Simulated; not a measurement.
# Angle-resolved view of four-layer PtSeS, part 2 of 2

Wanted: the bands by layer, the work function or ionisation potential, and valence spectra of four-layer PtSeS. Spin–orbit coupling is left out of the bands unless a step names it.

DFT, PBEsol, plane-wave PAW, default files, scalar-relativistic (the session's first sound run).

So far: Starting point; Bands by layer.

**2. Bands by layer (continued)**

Maxima picked by a test of local sharpness, so broad peaks and shoulders can be missing; peaks within 0.45 eV of a curve's cut are left out. Valence peaks, by row:

| photon energy (eV) | binding energy (eV) | height (% of the maximum within 13 eV) | main shell | its share (%) |
| --- | --- | --- | --- | --- |
| 21.2 | 6.25 | 98.56 | Pt 5d | 48.85 |
| 21.2 | 4.6 | 100 | Pt 5d | 59.74 |
| 21.2 | 3.25 | 97.83 | Pt 5d | 62.8 |
| 21.2 | 2.05 | 83.88 | Se 4p | 38.07 |
| 40.8 | 13.1 | 20.1 | S 3s | 50.47 |
| 40.8 | 6.15 | 81.98 | Pt 5d | 95.85 |
| 40.8 | 4.45 | 95.14 | Pt 5d | 96.82 |
| 40.8 | 3.25 | 100 | Pt 5d | 97.72 |
| 250 | 13.2 | 115.4 | S 3s | 82.29 |
| 250 | 6.15 | 82.06 | S 3p | 66.84 |
| 250 | 4.65 | 71.92 | S 3p | 61.02 |
| 250 | 1.9 | 87.79 | S 3p | 72.18 |
| 1487 | 13.85 | 52.62 | Se 4s | 42.39 |
| 1487 | 6.3 | 79.91 | Pt 5d | 81.15 |
| 1487 | 4.6 | 95.41 | Pt 5d | 86.36 |
| 1487 | 3.5 | 100 | Pt 5d | 88.79 |
| 9252 | 13.95 | 91.88 | Se 4s | 64.5 |
| 9252 | 6.35 | 75.42 | Pt 5d | 84.53 |
| 9252 | 4.65 | 92.28 | Pt 5d | 88.13 |
| 9252 | 3.55 | 100 | Pt 5d | 89.28 |

The planar mean, electrostatic potential oscillates, so the rows of the table below give means over windows of 2 Å about each position, cut where the curve ends. Its maxima inside the range that stand out by 2 % of the span (Å: eV): 12.3: 1.07, 16.9: 1.35, 21.4: 1.37, 31.8: 5.52. Its minima: 10.1: -14.7, 14.7: -14.7, 19.3: -14.6, 23.8: -14.2.

From the Fermi level. Planar mean, electrostatic potential against z; means over each step:

| z (Å) | planar mean, electrostatic potential (eV) |
| --- | --- |
| 0 | 4.73 |
| 2 | 4.35 |
| 4 | 4.31 |
| 6 | 4.27 |
| 8 | -0.414 |
| 10 | -11.2 |
| 12 | -3.08 |
| 14 | -9.40 |
| 16 | -5.54 |
| 18 | -5.50 |
| 20 | -9.75 |
| 22 | -2.31 |
| 24 | -10.9 |
| 26 | 1.45 |
| 28 | 5.50 |
| 30 | 5.52 |
| 32 | 5.45 |

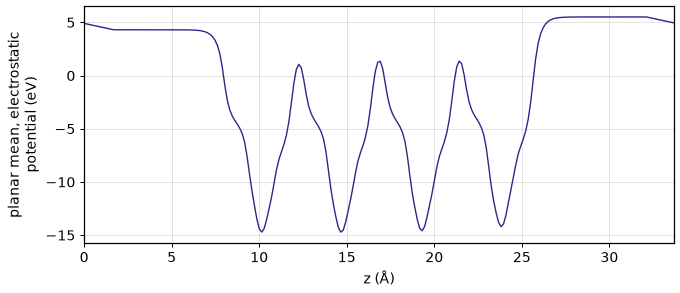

Planar mean, electrostatic potential, plotted against z.

The intensity has structure finer than the step of the table below, so its rows give means over 2 eV, whole bins alone (the curve runs from -18.1 to 1.43 eV). Peaks (eV: height): S K-beta -6.7: 94.4, -2.1: 99.9; S K-beta, E along x -6.6: 109, -2.1: 89.3; S K-beta, E along y -6.6: 109, -2.1: 89.3; S K-beta, E along z -4.9: 79.0, -2.0: 122; S L2,3 -13.7: 99.9.

Shapes are the site's partial DOS without matrix elements, which overweights lines from ligand s bands. Table of intensity by emission energy less the core level's binding energy, zero at the Fermi level; means over each step; 7 of 11 lines; values in % of the unpolarised maximum:

| emission energy less the core level's binding energy (eV) | S K-beta | S K-beta, E along x | S K-beta, E along y | S K-beta, E along z | S L2,3 | Pt L-beta5 | Se K-beta valence |
| --- | --- | --- | --- | --- | --- | --- | --- |
| -16 | 1.65 | 1.33 | 1.33 | 2.28 | 10.5 | 9.93 | 4.76 |
| -14 | 3.97 | 2.88 | 2.88 | 6.16 | 72.1 | 14.7 | 7.79 |
| -12 | 1.97 | 1.70 | 1.70 | 2.51 | 12.9 | 20.0 | 8.82 |
| -10 | 3.96 | 4.22 | 4.22 | 3.44 | 0.153 | 32.1 | 17.8 |
| -8 | 44.7 | 48.8 | 48.8 | 36.5 | 1.29 | 58.5 | 56.4 |
| -6 | 82.7 | 90.1 | 90.1 | 67.9 | 5.32 | 89.1 | 91.6 |
| -4 | 67.3 | 67.2 | 67.2 | 67.6 | 5.33 | 97.3 | 93.4 |
| -2 | 88.4 | 78.4 | 78.4 | 109 | 2.85 | 73.0 | 91.4 |
| 0 | 24.3 | 17.9 | 17.9 | 36.5 | 0.666 | 41.0 | 41.6 |

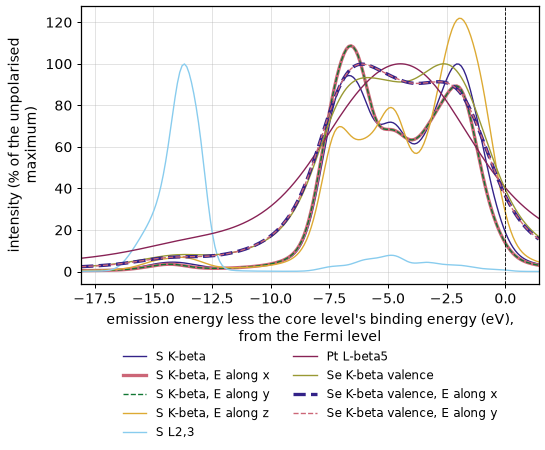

Intensity against emission energy less the core level's binding energy.

Shapes are the site's partial DOS without matrix elements, which overweights lines from ligand s bands. Emission peaks, by row:

| line | energy (eV) | height (%) |
| --- | --- | --- |
| S K-beta | -6.65 | 94.39 |
| S K-beta | -4.9 | 71.92 |
| S K-beta | -2.05 | 100 |
| S K-beta, E along x | -6.6 | 108.7 |
| S K-beta, E along x | -2.1 | 89.38 |
| S K-beta, E along y | -6.6 | 108.7 |
| S K-beta, E along y | -2.1 | 89.38 |
| S K-beta, E along z | -7.05 | 69.85 |
| S K-beta, E along z | -4.9 | 79 |
| S K-beta, E along z | -1.95 | 122 |
| S L2,3 | -13.7 | 100 |
| S L2,3 | -4.85 | 7.823 |
| Pt L-beta5 | -4.45 | 100 |
| Se K-beta valence | -5.85 | 93.36 |
| Se K-beta valence | -2.6 | 100 |
| Se K-beta valence, E along x | -6.1 | 99.86 |
| Se K-beta valence, E along y | -6.1 | 99.86 |
| Se K-beta valence, E along z | -2.5 | 117.8 |
| Se L3-N1 | -14.1 | 100 |

The spectra weight each projected shell by its atomic cross section (Dirac–Hartree–Slater) and angular factor, for linear light with the analyser at 0° from the polarisation. Broadening, on top of any smearing of the DOS itself: a Gaussian of 0.6 eV and a Lorentzian of 0.1 eV plus 0 times the binding energy (full widths), Fermi edge at 20 K. Each atom is damped by exp[−depth/(λ cos θ)], θ = 30° from the normal, λ from the universal curve. Curves are cut 10 eV under the photon energy, above any shell that the free atom's threshold puts out of reach, or at the lower edge of the window: 11.2 eV at 21.2 eV, 18.1 eV at 40.8 eV, 18.1 eV at 250 eV, 18.1 eV at 1486.7 eV and 18.1 eV at 9251.7 eV. A star in tables and legends marks shells that hold the states left over by the projection (1.1 % of the filled ones), a stand-in for orbitals that the files don't project on. Dipole terms alone, which is rough above 3 keV; no background, satellites or final-state effects.

Share of each shell in the spectrum's area (%), by photon energy:

| shell | 21.2 eV | 40.8 eV | 250 eV | 1486.7 eV | 9251.7 eV |
| --- | --- | --- | --- | --- | --- |
| S 3s | 0.0 | 3.4 | 24.3 | 8.8 | 8.6 |
| S 3p | 23.1 | 1.9 | 44.7 | 3.8 | 0.5 |
| Pt 6s | 0.1 | 0.0 | 0.9 | 0.9 | 3.6 |
| Pt 5d | 45.7 | 91.9 | 3.7 | 67.3 | 61.8 |
| Se 4s | 0.0 | 0.6 | 11.8 | 8.5 | 19.4 |
| Se 4p | 31.0 | 2.2 | 14.6 | 10.6 | 5.8 |

Regions along c: top from 21.5 to 29.0 Å, middle from 13.4 to 20.4 Å, bottom from 4.8 to 12.3 Å.

States with weight above 0.08 nearest the zero at Γ of the zone, within the window kept, -8.0 to 4.6 eV (levels that the program groups as degenerate share a row):

| E (eV) | weight, total | weight, top | weight, middle | weight, bottom |
| --- | --- | --- | --- | --- |
| -1.80 | 2.00 | 0.17 | 0.76 | 0.78 |
| -1.71 | 1.00 | 0.91 | 0.06 | 0.01 |
| -1.53 | 2.00 | 0.18 | 0.88 | 0.67 |
| -1.33 | 1.00 | 0.14 | 0.52 | 0.23 |
| -1.13 | 2.00 | 1.61 | 0.30 | 0.01 |
| -0.53 | 1.00 | 0.26 | 0.26 | 0.27 |
| 0.25 | 1.00 | 0.23 | 0.53 | 0.09 |
| 1.08 | 2.00 | 0.07 | 1.02 | 0.57 |
| 1.55 | 2.00 | 0.33 | 0.70 | 0.78 |
| 2.04 | 2.00 | 0.48 | 0.68 | 0.63 |

The largest force component on a free atom is 0.183 eV/Å, so the geometry isn't quite at rest for these settings. At the Fermi level the DOS is 3.44 states/eV a cell, and on the broadened curves Pt 5d holds 33 % of the total there.

**3. With LDA**

This step: DFT, LDA, plane-wave PAW, default files, scalar-relativistic.

The run is repeated with LDA on the same cell, to see how much the levels hang on the functional.

Contents of input.yaml:

```yaml
crystal:
  lattice:
    - [3.628034766, 0.0, 0.0]
    - [-1.814017383, 3.1419702732, 0.0]
    - [0.0, 0.0, 33.8218928306]
  atoms:
    - { symbol: S, position: [0.6666666667, 0.3333333333, 0.7400844079] }
    - { symbol: Pt, position: [0.3333333333, 0.6666666667, 0.7047812482] }
    - { symbol: Se, position: [0.0, 0.0, 0.6666512389] }
    - { symbol: S, position: [0.6666666667, 0.3333333333, 0.60469321] }
    - { symbol: Pt, position: [0.3333333333, 0.6666666667, 0.570085807] }
    - { symbol: Se, position: [0.0, 0.0, 0.5314846425] }
    - { symbol: S, position: [0.6666666667, 0.3333333333, 0.4685266989] }
    - { symbol: Pt, position: [0.3333333333, 0.6666666667, 0.4340011807] }
    - { symbol: Se, position: [0.0, 0.0, 0.3953796971] }
    - { symbol: S, position: [0.6666666667, 0.3333333333, 0.3335030273] }
    - { symbol: Pt, position: [0.3333333333, 0.6666666667, 0.2991417692] }
    - { symbol: Se, position: [0.0, 0.0, 0.2594346084] }
kpoints:
  mp_grid: { grid: [12, 12, 1] }
scf:
  occupations: { method: fermi_dirac, width: 0.02 }
  n_extra_bands: 13
hamiltonian:
  xc: lda
  pseudopotentials: { kind: paw }
output:
  forces: true
  write_potential: true
  volumetric_format: []
  eigenstates:
    kpoints:
      - [0.33333333, 0.33333333, 0.0]
      - [0.3125, 0.3125, 0.0]
      - [0.29166667, 0.29166667, 0.0]
      - [0.27083333, 0.27083333, 0.0]
      - [0.25, 0.25, 0.0]
      - [0.22916667, 0.22916667, 0.0]
      # [... 30 more points ...]
      - [0.375, 0.25, 0.0]
      - [0.35416667, 0.29166667, 0.0]
    e_range: [-8.0, 6.0]
    unfold:
      supercell_matrix: [[1, 0, 0], [0, 1, 0], [0, 0, 1]]
      layers:
        axis: 3
        edges: [0.141168, 0.364441, 0.395347, 0.604172, 0.635672, 0.85835]
efield:
  axis: 3
  dipole_correction: true
```

Run with:

```
dft run input.yaml --threads 8 --pin off --max-ram 20480MiB --backend cpu --events-out ev --progress --plain --runs-dir out
```

Numbers of over 12 decimals in the logs are rounded to 6 here.

The program printed:

```text
[...]
Crystal: 12 atoms, lattice volume = 385.542 Å³
Basis set: ecut = 420 eV, 7445 PW (Γ)
Bands: 93, of which v1, the nominal top of the filled ones, is band 80 counted from 1 (79 counted from 0)
Symmetry: 6 space group operations
[...]
k-points: 19 of 144 (time reversal used)
[...]
SCF iter   1: F=—  HF=-73995.887168 eV  |F-HF|=—  |Δ(HF+E_count)|=         —  Δρ=4.92e-3  dr2=3.68e-1  ethr=1.77e-3  p=-0.081 e·Å  D=-3.80e-2 V/Å  ΔV_dip=1.29 eV  dr2_dipole=2.12e-1  V_vac-E_F(+/−)=5.87/4.58 eV  ⟨swp⟩=7.9  Hψ=7127  notcnv=0  defer=12
[...]
SCF iter  10: F=-73995.873037 eV  HF=-73995.873036 eV  |F-HF|=5.03e-8  |Δ(HF+E_count)|=   5.42e-7  Δρ=3.41e-6  dr2=8.92e-8  ethr=6.25e-11  p=-0.074 e·Å  D=-3.48e-2 V/Å  ΔV_dip=1.18 eV  dr2_dipole=9.49e-9  V_vac-E_F(+/−)=5.72/4.54 eV  ⟨swp⟩=18.2  Hψ=15521  notcnv=0
SCF 1 converged in 10 iterations: F = -73995.873037 eV  dr2 = 8.92e-8
[...]
NSCF: frozen V_eff on 38 k-points
[...]
SCF converged after 10 iterations
Free energy (F): -73995.873037 eV
[...]
Internal energy: -73995.868882 eV  (E = F + TS)
E sigma→0 (E₀):  -73995.870959 eV
Entropy (-TS):   -0.004155 eV (-0.346 meV/atom)
Fermi energy:    5.254850 eV
Dipole field:    D = -0.034742 V/Å  (p = -0.074023 e·Å, saw-weighted, corrected)
Work function:   Φ+ = 5.7177 eV   Φ− = 4.5427 eV
[...]
--- Forces (eV/Å), atoms counted from 1 ---
  atom   1  S     -0.00000000    -0.00000000    -0.16532587
  atom   2  Pt     0.00000000    -0.00000000     0.08877496
  atom   3  Se     0.00000000    -0.00000000     0.21805648
  atom   4  S     -0.00000000     0.00000000    -0.10060140
  atom   5  Pt     0.00000000    -0.00000000    -0.03291152
  atom   6  Se     0.00000000     0.00000000     0.08133302
  atom   7  S     -0.00000000     0.00000000    -0.01509853
  atom   8  Pt     0.00000000    -0.00000000    -0.03086429
  atom   9  Se     0.00000000    -0.00000000     0.09205444
  atom  10  S     -0.00000000     0.00000000    -0.15407964
  atom  11  Pt    -0.00000000     0.00000000    -0.19671485
  atom  12  Se     0.00000000    -0.00000000     0.21561758
  max |Σ_I F_I| component: 2.40e-4 eV/Å
--- Band table (eV; the first three rows and the last of 19) ---
  k-point 0: bands = [... 76 lower, 4.1395, 4.1395, 4.7247, 5.5019, 6.3423, 6.3423, 6.8070, 6.8070, ... 9 higher]
  k-point 1: bands = [... 76 lower, 4.2079, 4.5613, 4.9614, 5.2873, 6.1836, 6.1907, 6.5108, 6.6916, ... 9 higher]
  k-point 2: bands = [... 76 lower, 4.1641, 4.3423, 4.7245, 5.1451, 5.8601, 5.9197, 6.2317, 6.4399, ... 9 higher]
  k-point 18: bands = [... 76 lower, 3.0535, 3.2083, 3.3238, 3.7551, 5.0891, 5.5642, 5.8201, 6.1498, ... 9 higher]
```

Elapsed: 41 s, on 8 threads of Arm Neoverse V2, shared host; peak memory 2.2 GiB; 5.4 min of CPU time.

Numbers from this step:

```yaml
free_energy: -73995.8730 eV
energy_at_zero_smearing: -73995.8710 eV
smearing_term_ts: 0.004155 eV
fermi_energy: 5.255 eV
work_function_upper_face: 5.718 eV
work_function_lower_face: 4.540 eV
```

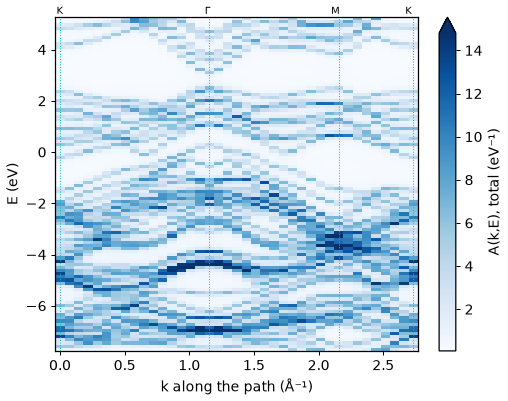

A(k,E), total over k along the path and E. Zero: Fermi level.

Peaks of A(k,E) at the labelled points: for each region the eleven nearest the zero at most, each over 6 % of that point's highest, and the highest may be left out; weight and spread sum the levels within three half widths or 0.3 eV, so near peaks share levels. Peaks of the spectral function, the first 40 of 132 rows:

| point | weight on | E (eV) | A (1/eV) | weight near the peak | rms spread of levels (eV) |
| --- | --- | --- | --- | --- | --- |
| K | total | -2.2 | 8.535 | 5 | 0.196 |
| K | total | -2.04 | 8.46 | 4 | 0.153 |
| K | total | -1.94 | 7.957 | 3 | 0.111 |
| K | total | -1.5 | 6.681 | 1 | 0 |
| K | total | -0.16 | 6.474 | 1 | 0 |
| K | total | 0.3 | 6.562 | 2 | 0.128 |
| K | total | 0.56 | 6.797 | 2 | 0.128 |
| K | total | 0.9 | 6.661 | 1 | 0 |
| K | total | 1.34 | 6.725 | 1 | 0 |
| K | total | 1.66 | 6.784 | 1 | 0 |
| K | total | 1.98 | 6.521 | 1 | 0 |
| K | top | -2.34 | 1.064 | 0.968 | 0.21 |
| K | top | -2.2 | 1.821 | 1.144 | 0.184 |
| K | top | -1.94 | 3.815 | 0.945 | 0.112 |
| K | top | -1.5 | 5.386 | 0.832 | 0 |
| K | top | 0.3 | 1.179 | 0.35 | 0.128 |
| K | top | 0.56 | 1.204 | 0.35 | 0.128 |
| K | top | 0.9 | 2.574 | 0.395 | 0 |
| K | top | 1.34 | 2.231 | 0.333 | 0 |
| K | top | 1.66 | 2.098 | 0.308 | 0 |
| K | top | 1.98 | 2.53 | 0.395 | 0 |
| K | top | 2.34 | 1.21 | 0.182 | 0 |
| K | middle | -2.2 | 3.187 | 2.316 | 0.196 |
| K | middle | -2.04 | 4.819 | 1.789 | 0.149 |
| K | middle | -1.94 | 3.068 | 1.307 | 0.097 |
| K | middle | -1.5 | 0.942 | 0.126 | 0 |
| K | middle | -0.16 | 1.559 | 0.234 | 0 |
| K | middle | 0.3 | 3.605 | 1.128 | 0.128 |
| K | middle | 0.56 | 3.812 | 1.128 | 0.128 |
| K | middle | 0.9 | 1.668 | 0.238 | 0 |
| K | middle | 1.34 | 2.575 | 0.385 | 0 |
| K | middle | 1.66 | 1.956 | 0.278 | 0 |
| K | middle | 1.98 | 3.08 | 0.476 | 0 |
| K | bottom | -2.48 | 3.137 | 1.851 | 0.185 |
| K | bottom | -2.34 | 2.977 | 1.662 | 0.175 |
| K | bottom | -2.2 | 2.904 | 1.269 | 0.157 |
| K | bottom | -2.06 | 1.356 | 0.93 | 0.122 |
| K | bottom | -0.16 | 4.344 | 0.685 | 0 |
| K | bottom | 0.3 | 1.261 | 0.406 | 0.127 |
| K | bottom | 0.56 | 1.522 | 0.406 | 0.127 |

The planar mean, electrostatic potential oscillates, so the rows of the table below give means over windows of 2.5 Å about each position, cut where the curve ends. Its maxima inside the range that stand out by 2 % of the span (Å: eV): 12.3: 1.22, 16.9: 1.51, 21.4: 1.52, 31.8: 5.72. Its minima: 10.1: -14.6, 14.7: -14.6, 19.3: -14.5, 23.8: -14.1.

From the Fermi level. The planar mean, electrostatic potential by z; means over each step:

| z (Å) | planar mean, electrostatic potential (eV) |
| --- | --- |
| 0.0 | 4.91 |
| 2.5 | 4.55 |
| 5.0 | 4.54 |
| 7.5 | 1.62 |
| 10.0 | -10.1 |
| 12.5 | -3.01 |
| 15.0 | -10.2 |
| 17.5 | -3.18 |
| 20.0 | -8.99 |
| 22.5 | -5.02 |
| 25.0 | -5.58 |
| 27.5 | 5.59 |
| 30.0 | 5.72 |
| 32.5 | 5.54 |

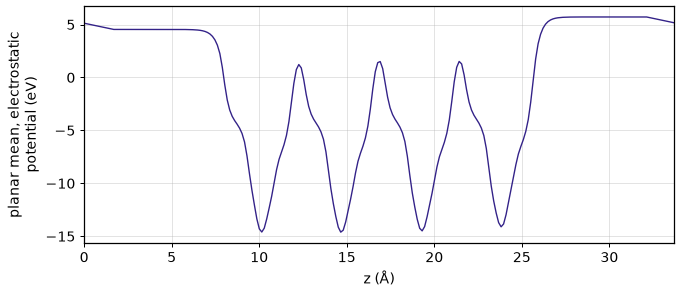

Planar mean, electrostatic potential against z.

The two runs compared:

| quantity | this run | base run | difference |
| --- | --- | --- | --- |
| work function, upper face (eV) | 5.7185 | 5.518 | 0.200 |
| work function, lower face (eV) | 4.5403 | 4.3127 | 0.228 |

The two runs differ clearly in the work function, lower face: 4.54 eV against 4.31 eV.

**4. Outcome**

| Property | Result |
| --- | --- |
| work function | 5.52 eV (other face 4.31 eV) |

**Reading.** The Fermi level of four-layer PtSeS lies 5.52 eV (other face 4.31 eV) below the vacuum. At 21.2 eV the valence spectrum has its highest listed peaks within 10.8 eV at 2.0 eV (mixed, Se 4p leading), 3.2 eV (Pt 5d), 4.6 eV (Pt 5d) and 6.2 eV (mixed, Pt 5d leading). At 1486.7 eV the valence spectrum has its highest listed peaks within 13 eV at 3.5 eV (Pt 5d), 4.6 eV (Pt 5d) and 6.3 eV (Pt 5d). The shell named is the one with most of the intensity, cross sections included, not always the one with most states there. In the main run, from 1486.7 eV towards hard X-rays the Se 4s share grows by 11 points, as its cross section falls more slowly with photon energy than those of the shells it gains on. With LDA, the work function moves from 5.52 to 5.72 eV. The run has no spin polarisation and ends without a clear gap; magnetic or distorted states weren't searched for. The structure comes from a computed Materials Project entry, not from a measurement. The in-plane lattice is the parent's, not this functional's own. Spin–orbit coupling is left out, which matters for the heavy atoms here.

[Logs are printed without paths, hosts, clocks, repeated set-up lines and the standing remarks that a program may print on its own settings, such as how far it seeks lower states.]

[Hosts, paths, dates, database ids (printed as entryN), source tags and the programs' standing remarks are cut or masked in the printed files.]

[Maps of the electrostatic potential energy from the program leave out the sawtooth potential of an applied field or a dipole correction, so their vacuum need not be flat; work functions include it.]
